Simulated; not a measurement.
## Geometry relaxation, with input and output: Si₁₁O₂₄ (part 1 of 3)

- system: Si₁₁O₂₄ (defect cell, 35 atoms in the cell)
- method: DFT PBE, scalar-relativistic, plane waves, PAW, spin-polarised

The structure derives from a Materials Project entry. It belongs to a series of runs on one base structure; here: Si vacancy (site c), charge +0, atoms relaxed at the host's cell, started again with a moment of 2 μB. Figures and captions count atoms from 1; the log counts them from 0 in places.

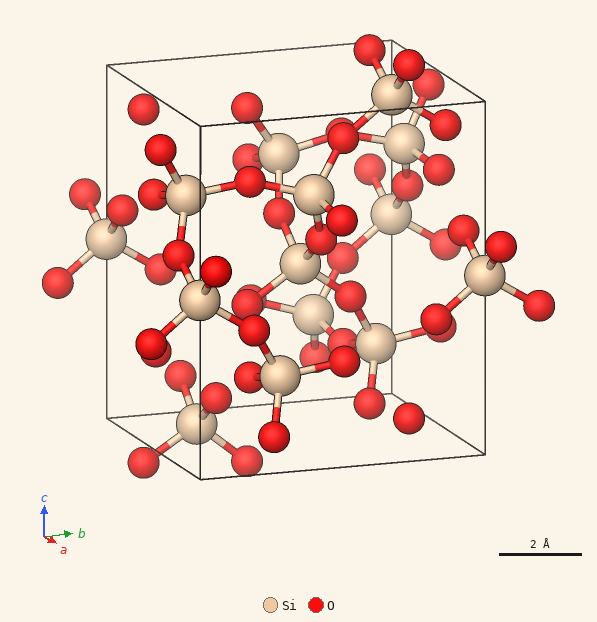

The starting structure (ball-and-stick view of the cell of the calculation, seen slightly off an axis; bonded neighbours outside the cell are drawn too). An atom can appear more than once, as a periodic image. Near neighbours in the periodic cell (some may lie outside the picture): Si has 4 O at 1.62 to 1.67 Å; O has 2 Si at 1.62 to 1.64 Å; O has 1 Si at 1.67 Å.

**The input**
```yaml
crystal:
  lattice:
    - [5.1053779268, 0.0, 5.5850467895]
    - [5.1053779268, 0.0, -5.5850467895]
    - [0.0, 8.8427739611, 0.0]
  atoms:
    - { symbol: Si, position: [0.0385300562, 0.7114699438, 0.25] }
    - { symbol: Si, position: [0.801178424, 0.4632925582, 0.7393199613] }
    - { symbol: Si, position: [0.2867074418, 0.948821576, 0.7606800387] }
    - { symbol: Si, position: [0.4555784508, 0.7944002387, 0.2348381672] }
    - { symbol: Si, position: [0.9555997613, 0.2944215492, 0.2651618328] }
    - { symbol: Si, position: [0.7039797408, 0.0460202592, 0.75] }
    - { symbol: Si, position: [0.2184241688, 0.5315758312, 0.75] }
    - { symbol: Si, position: [0.2393663301, 0.236593437, 0.0090221819] }
    - { symbol: Si, position: [0.7504448189, 0.7539789421, -0.00677048] }
    - { symbol: Si, position: [0.513406563, 0.5106336699, 0.4909778181] }
    - { symbol: Si, position: [-0.0039789421, -0.0004448189, 0.50677048] }
    - { symbol: O, position: [0.5120911974, 0.6870174382, 0.3854738763] }
    - { symbol: O, position: [0.0139731774, 0.1841576249, 0.4114000157] }
    - { symbol: O, position: [0.7653069661, 0.937484159, 0.8968936455] }
    - { symbol: O, position: [0.2579364748, 0.4073093391, 0.8947739461] }
    - { symbol: O, position: [0.491196922, 0.0099883113, 0.2739601739], spin: 0.5 }
    - { symbol: O, position: [0.0011743725, 0.5045923318, 0.2991477433] }
    - { symbol: O, position: [0.7470140886, 0.2569116921, 0.7813099134] }
    - { symbol: O, position: [0.2576193017, 0.7381781302, 0.7993568039] }
    - { symbol: O, position: [0.422957722, 0.2443681881, 0.113558944], spin: 0.5 }
    - { symbol: O, position: [0.9194615787, 0.7584996274, 0.1059963576] }
    - { symbol: O, position: [0.6954134917, 0.523740101, 0.590123876] }
    - { symbol: O, position: [0.1669240227, -0.0002741474, 0.6177061921] }
    - { symbol: O, position: [0.5658423751, 0.7360268226, 0.0885999843] }
    - { symbol: O, position: [0.0629825618, 0.2379088026, 0.1145261237] }
    - { symbol: O, position: [0.812515841, 0.9846930339, 0.6031063545] }
    - { symbol: O, position: [0.3426906609, 0.4920635252, 0.6052260539] }
    - { symbol: O, position: [0.2454076682, 0.7488256275, 0.2008522567] }
    - { symbol: O, position: [0.7400116887, 0.258803078, 0.2260398261], spin: 0.5 }
    - { symbol: O, position: [0.4930883079, 0.0029859114, 0.7186900866] }
    - { symbol: O, position: [0.0118218698, 0.4923806983, 0.7006431961] }
    - { symbol: O, position: [0.9915003726, 0.8305384213, 0.3940036424] }
    - { symbol: O, position: [0.5056318119, 0.327042278, 0.386441056], spin: 0.5 }
    - { symbol: O, position: [0.226259899, 0.0545865083, 0.909876124] }
    - { symbol: O, position: [0.7502741474, 0.5830759773, 0.8822938079] }
  host:
    lattice:
      - [5.1053779268, 0.0, 0.0]
      - [-2.5526889634, 4.4213869806, 0.0]
      - [0.0, 0.0, 5.5850467895]
    atoms:
      - { symbol: Si, position: [0.0, 0.5, 0.3333333333] }
      - { symbol: Si, position: [0.5, 0.5, 0.6666666667] }
      - { symbol: Si, position: [0.5, 0.0, 0.0] }
      - { symbol: O, position: [0.5839605948, 0.7919802974, 0.8333333333] }
      - { symbol: O, position: [0.7919802974, 0.5839605948, 0.5] }
      - { symbol: O, position: [0.7919802974, 0.2080197026, 0.1666666667] }
      - { symbol: O, position: [0.4160394052, 0.2080197026, 0.8333333333] }
      - { symbol: O, position: [0.2080197026, 0.4160394052, 0.5] }
      - { symbol: O, position: [0.2080197026, 0.7919802974, 0.1666666667] }
basis:
  ecutwfc: 420
  xc_grid: 2
kpoints:
  mp_grid: { grid: [2, 2, 2], shift: [0.5, 0.5, 0.5] }
hamiltonian:
  xc: pbe
scf:
  occupations: { method: gaussian, width: 0.01 }
output:
  forces: true
  stress: false
  eigenvalues: true
  populations: true
  charged_corrections: { defect_position: [0.54166667, 0.20833333, 0.25] }
  write_density: true
  write_potential: true
  elf: true
  volumetric_format: npy
magnetization:
  spin_polarized: true
relax:
  adjacent_minimum: "off"
  f_tol: 0.025
  max_steps: 45
```

Command:
```bash
dft run input.yaml --threads 4 --pin off --max-ram 10240MiB --backend cpu --events-out ev --progress --plain --runs-dir out
```

**Log**
```
Engine: dft, aarch64-unknown-linux-gnu
Pseudopotentials: kind: paw
Pseudopotential: Si, paw, valence charge 4, recommended cutoff 420 eV (normal), Si.paw
Pseudopotential: O, paw, valence charge 6, recommended cutoff 420 eV (normal), O.paw
Functional definition: PBE
  parameter kappa = 0.804
  parameter beta = 0.06672455060314922
  exchange = pbe_x(kappa = kappa, mu = beta*pi^2/3)
  correlation = pbe_c(beta = beta)
Crystal: 35 atoms, lattice volume = 504.282 Å³
Basis set: ecut = 420 eV, 9827 PW (Γ), exchange–correlation on 108×108×120 points (8 copies of the dense FFT grid, shifted against one another)
Bands: 130, of which v1, the nominal top of the filled ones, is band 94 counted from 1 (93 counted from 0)
Symmetry: 2 space group operations
Space group: C2 (ITA 5), of the structure as read, at distance tolerance 8.0e-5 Å
Magnetic group: BNS 5.13 (UNI 20), of the structure as read, at distance tolerance 8.0e-5 Å
k-points: 3 of 8 (time reversal used)
Non-local potential: Si, projectors of the file, l = 0: 2, l = 1: 2, l = 2: 2
Non-local potential: O, projectors of the file, l = 0: 2, l = 1: 2, l = 2: 1
PAW form: soft (Blöchl's): semilocal exchange-correlation on the pseudo side does not see the compensation charge
PAW one-centre angular grid: Si, 110 points (default); XC on 64 Gauss nodes
PAW one-centre angular grid: O, 110 points (default); XC on 64 Gauss nodes
Initial density: superposition of atomic densities (chi_scale 0.1, normalization cell, long waves kept (reshape's long-wave potential 0.33 eV rms))
Starting moments: Σ|m| = 2 μB on 4 of 35 sites
Initial wavefunctions: pseudopotential atomic-orbital guess
Functional: x = pbe(κ = 0.804, μ = 0.2195149727645171), c = pbe(β = 0.06672455060314922)
SCF iter   1: F=—  HF=-20655.454333 eV  |F-HF|=—  |Δ(HF+E_count)|=         —  Δρ=6.27e-2 (↑6.14e-2 ↓6.27e-2)  dr2=6.61e1  dr2_m=1.39e0  M=4.000 μB ∫|m|=4.010 μB  β_m=1.00  ethr=3.10e-3  ⟨swp⟩=7.0  Hψ=3207  notcnv=0  defer=139
preconditioner: auto → Resta (q_TF=auto, 2.315 Å⁻¹)  ε∞=2.8  [insulator: Δε(μ)=0.134 eV  Ē_g=17.065 eV  σ=0.010 eV  W_gap=1.00  n_scr=108 (ndim 8)  ℏωp=22.7 eV  f_vac=0.056  D(μ)=0.00/eV (n_scr^D=0)  ε∞_Penn≈2.8]
spin=Collinear: Resta preconditioning applied to the charge; magnetization (m = ρ↑ − ρ↓) channel mixes plain (no charge-response kernel on spin).
SCF iter   2: F=—  HF=-20639.770310 eV  |F-HF|=—  |Δ(HF+E_count)|=    1.57e1  Δρ=2.69e-2 (↑2.69e-2 ↓2.67e-2)  dr2=1.36e1  dr2_m=1.40e-2  M=4.000 μB ∫|m|=4.064 μB  β_m=1.00  ethr=3.10e-3  ⟨swp⟩=2.5  Hψ=1502  notcnv=0  defer=191
SCF iter   3: F=—  HF=-20636.991838 eV  |F-HF|=—  |Δ(HF+E_count)|=    2.78e0  Δρ=1.49e-2 (↑1.46e-2 ↓1.49e-2)  dr2=1.95e0  dr2_m=5.97e-3  M=4.000 μB ∫|m|=4.096 μB  β_m=0.30  ethr=3.10e-3  ⟨swp⟩=2.2  Hψ=1427  notcnv=0  defer=191
SCF iter   4: F=—  HF=-20637.041487 eV  |F-HF|=—  |Δ(HF+E_count)|=   4.96e-2  Δρ=3.66e-3 (↑3.66e-3 ↓3.46e-3)  dr2=2.56e-1  dr2_m=1.76e-3  M=4.000 μB ∫|m|=4.102 μB  β_m=0.30  ethr=1.04e-3  ⟨swp⟩=3.0  Hψ=1461  notcnv=0  defer=191
SCF iter   5: F=—  HF=-20637.063745 eV  |F-HF|=—  |Δ(HF+E_count)|=   2.23e-2  Δρ=1.77e-3 (↑1.77e-3 ↓1.71e-3)  dr2=4.84e-2  dr2_m=1.59e-3  M=4.000 μB ∫|m|=4.109 μB  β_m=0.30  ethr=1.36e-4  ⟨swp⟩=2.8  Hψ=1097  notcnv=0  defer=191
SCF iter   6: F=—  HF=-20637.105698 eV  |F-HF|=—  |Δ(HF+E_count)|=   4.20e-2  Δρ=1.30e-3 (↑9.98e-4 ↓1.30e-3)  dr2=1.63e-2  dr2_m=1.57e-3  M=4.000 μB ∫|m|=4.116 μB  β_m=0.30  ethr=2.57e-5  ⟨swp⟩=2.3  Hψ=988  notcnv=0  defer=191
Mixer restart at iter 6: flushing history
spin-set hold released at iteration 6 (site moments contracting): the magnetisation degrees of freedom join the quasi-Newton model from the next iteration; the mixer history was flushed
SCF iter   7: F=—  HF=-20637.122392 eV  |F-HF|=—  |Δ(HF+E_count)|=   1.67e-2  Δρ=1.02e-3 (↑7.44e-4 ↓1.02e-3)  dr2=9.21e-3  dr2_m=1.18e-3  M=4.000 μB ∫|m|=4.121 μB  β_m=0.45  ethr=8.67e-6  ⟨swp⟩=2.0  Hψ=884  notcnv=0  defer=191
SCF iter   8: F=—  HF=-20637.134804 eV  |F-HF|=—  |Δ(HF+E_count)|=   1.24e-2  Δρ=8.72e-4 (↑5.17e-4 ↓8.72e-4)  dr2=7.76e-3  dr2_m=6.80e-4  M=4.000 μB ∫|m|=4.127 μB  β_m=0.57  ethr=4.90e-6  ⟨swp⟩=2.2  Hψ=1080  notcnv=0  defer=191
SCF iter   9: F=—  HF=-20637.143002 eV  |F-HF|=—  |Δ(HF+E_count)|=   8.20e-3  Δρ=1.47e-4 (↑1.47e-4 ↓1.41e-4)  dr2=2.52e-4  dr2_m=4.08e-5  M=4.000 μB ∫|m|=4.138 μB  β_m=0.65  ethr=4.13e-6  ⟨swp⟩=2.5  Hψ=989  notcnv=0  defer=191
SCF iter  10: F=—  HF=-20637.143297 eV  |F-HF|=—  |Δ(HF+E_count)|=   2.95e-4  Δρ=9.52e-5 (↑4.72e-5 ↓9.52e-5)  dr2=9.69e-5  dr2_m=7.34e-6  M=4.000 μB ∫|m|=4.139 μB  β_m=0.67  ethr=1.34e-7  ⟨swp⟩=2.0  Hψ=1097  notcnv=0  defer=191
SCF iter  11: F=-20637.143368 eV  HF=-20637.143367 eV  |F-HF|=1.83e-6  |Δ(HF+E_count)|=   6.95e-5  Δρ=1.47e-5 (↑9.11e-6 ↓1.47e-5)  dr2=2.42e-6  dr2_m=2.79e-7  M=4.000 μB ∫|m|=4.140 μB  ethr=8.31e-9  ⟨swp⟩=21.0  Hψ=8198  notcnv=0
SCF 1 converged in 11 iterations: F = -20637.143368 eV  dr2 = 2.42e-6
  greatest PAW one-centre occupation: 0.888 electrons in one spin orbital (limit 2), on the O atom at site 32 (counted from 0), in its partial waves of l = 0
relax step   1: F+E_penalty+E_count = -20637.14336842 eV  Δ(F+E_penalty+E_count) = +0.000e0 eV  max|allowed force component| = 1.326e-2 eV/Å  Δτ_max = 0.0000 Å  (11 SCF iters, dr2 threshold 1.56e-5 eV, accepted)
Initial density: handed on by an earlier stage of this run
Starting moments: Σ|m| = 2 μB on 4 of 35 sites; this step starts from the density that it was given
Initial wavefunctions: those handed on with the density
iter 1 solved again at ethr=1.29e-9 eV; its pass at ethr=3.10e-3 eV (dr2=2.42e-6 eV) is discarded
SCF iter   1: F=—  HF=-20637.143367 eV  |F-HF|=—  |Δ(HF+E_count)|=         —  Δρ=1.47e-5 (↑9.11e-6 ↓1.47e-5)  dr2=2.42e-6  dr2_m=2.79e-7  M=4.000 μB ∫|m|=4.140 μB  β_m=0.30  ethr=1.29e-9  ⟨swp⟩=1.0  Hψ=1848  notcnv=0
preconditioner: auto → Resta (q_TF=auto, 2.315 Å⁻¹)  ε∞=3.0  [insulator: Δε(μ)=0.440 eV  Ē_g=15.988 eV  σ=0.010 eV  W_gap=1.00  n_scr=108 (ndim 8)  ℏωp=22.7 eV  f_vac=0.196  D(μ)=0.00/eV (n_scr^D=0)  ε∞_Penn≈3.0]
spin=Collinear: Resta preconditioning applied to the charge; magnetization (m = ρ↑ − ρ↓) channel mixes plain (no charge-response kernel on spin).
SCF iter   2: F=—  HF=-20637.143367 eV  |F-HF|=—  |Δ(HF+E_count)|=   8.84e-7  Δρ=8.73e-6 (↑7.36e-6 ↓8.73e-6)  dr2=9.64e-7  dr2_m=1.47e-7  M=4.000 μB ∫|m|=4.140 μB  β_m=0.53  ethr=1.29e-9  ⟨swp⟩=2.0  Hψ=890  notcnv=0
SCF iter   3: F=—  HF=-20637.143369 eV  |F-HF|=—  |Δ(HF+E_count)|=   1.62e-6  Δρ=7.24e-6 (↑2.83e-6 ↓7.24e-6)  dr2=4.85e-7  dr2_m=5.73e-8  M=4.000 μB ∫|m|=4.140 μB  β_m=0.56  ethr=5.13e-10  ⟨swp⟩=2.0  Hψ=888  notcnv=0
SCF iter   4: F=—  HF=-20637.143370 eV  |F-HF|=—  |Δ(HF+E_count)|=   4.43e-7  Δρ=9.32e-6 (↑2.19e-6 ↓9.32e-6)  dr2=7.34e-7  dr2_m=7.09e-8  M=4.000 μB ∫|m|=4.140 μB  β_m=0.42  ethr=2.58e-10  ⟨swp⟩=2.0  Hψ=1034  notcnv=0
SCF iter   5: F=-20637.143370 eV  HF=-20637.143370 eV  |F-HF|=1.15e-8  |Δ(HF+E_count)|=   4.91e-9  Δρ=1.03e-6 (↑7.71e-7 ↓1.03e-6)  dr2=1.12e-8  dr2_m=1.16e-9  M=4.000 μB ∫|m|=4.140 μB  ethr=5.32e-11  ⟨swp⟩=8.5  Hψ=5043  notcnv=0
SCF 2 converged in 5 iterations: F = -20637.143370 eV  dr2 = 1.12e-8
relax step   2: F+E_penalty+E_count = -20637.14336955 eV  Δ(F+E_penalty+E_count) = -1.130e-6 eV  max|allowed force component| = 1.360e-2 eV/Å  Δτ_max = 0.0000 Å  (5 SCF iters, accepted)
```

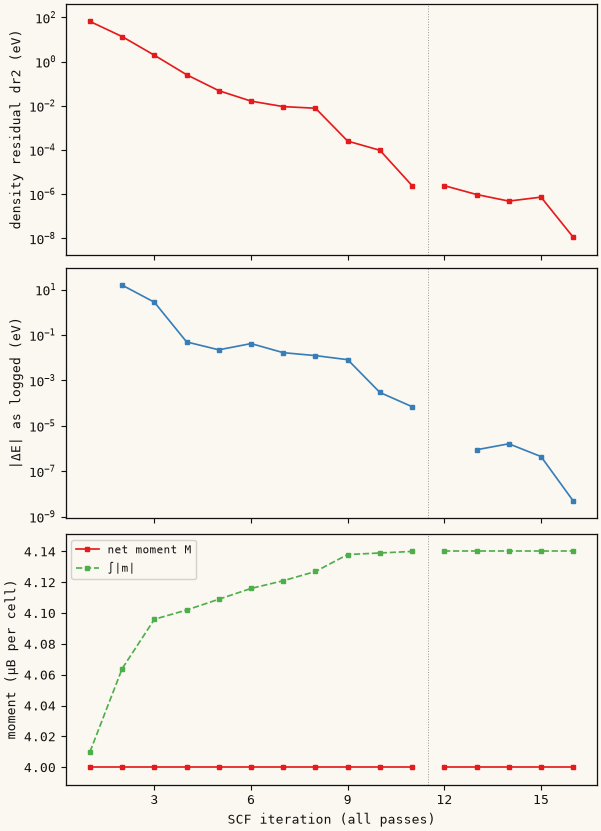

Convergence of the self-consistent field: density residual dr2, size of the energy change and magnetic moment against the SCF iteration. The dotted lines part the SCF passes of the relaxation: geometry steps, rejected trials and re-solves on a re-selected basis. The passes take 11 and 5 iterations. The net moment stays at 4.0 μB per cell.

```
SCF converged after 5 iterations
Magnetization: 4.0000 μB (96.0000 up, 92.0000 down)
Absolute magnetization: 4.1415 μB (∫|ρ↑−ρ↓|, with the PAW one-centre terms)
Spin contamination: 0.0164 ħ² per cell (⟨S²⟩ above its minimum at these occupations)
Per-site moments (μB) at R_I (Å): [(-9.0039591812507e-5, 0.6673526596544409), (-4.375927384710413e-5, 0.6689606450358248), (-4.375927384707519e-5, 0.6689606450358246), (-0.0008963619952430937, 0.6688989347947002), (-0.0008963619952431644, 0.6688989347947004), (-6.13437533812691e-6, 0.6697457254304132), (0.0007971483708771237, 0.6701591729584004), (-0.0005311331830663693, 0.6715983905130162), (-3.334530457653384e-5, 0.6681156606589317), (-0.0005311331830663371, 0.6715983905130162), (-3.334530457646869e-5, 0.6681156606589316), (0.04304613257726756, 0.6720364493301738), (0.014709582605944386, 0.6688989347947004), (0.0009699001766800888, 0.6700393373711948), (0.0269236186576058, 0.6731274664694634), (0.6883211706928162, 0.6871314576887027), (0.03174665399316063, 0.6702400667806188), (0.0008693980075594425, 0.6689606450358248), (0.003992923945974348, 0.6701591729584004), (0.6947546059586952, 0.6869385311481812), (0.001227397227494806, 0.6673526596544409), (0.027384793017503448, 0.6715983905130162), (0.0029785804519453633, 0.6690715292048459), (0.014709582605944264, 0.6688989347947002), (0.043046132577267825, 0.6720364493301738), (0.0009699001766800778, 0.6700393373711948), (0.02692361865760581, 0.6731274664694632), (0.03174665399316067, 0.6702400667806194), (0.6883211706928164, 0.6871314576887021), (0.0008693980075594614, 0.6689606450358246), (0.003992923945974244, 0.6701591729584008), (0.0012273972274948251, 0.6673526596544411), (0.6947546059586972, 0.6869385311481813), (0.027384793017503545, 0.6715983905130162), (0.0029785804519452054, 0.669071529204846)]
Free energy (F): -20637.143370 eV
```

Timing: the PBE relaxation behind this (35 atoms in its input) took 46 s on 4 threads of Arm Neoverse V1, with a peak memory of 1.5 GiB. The machine was shared with other jobs. The program was a development build.
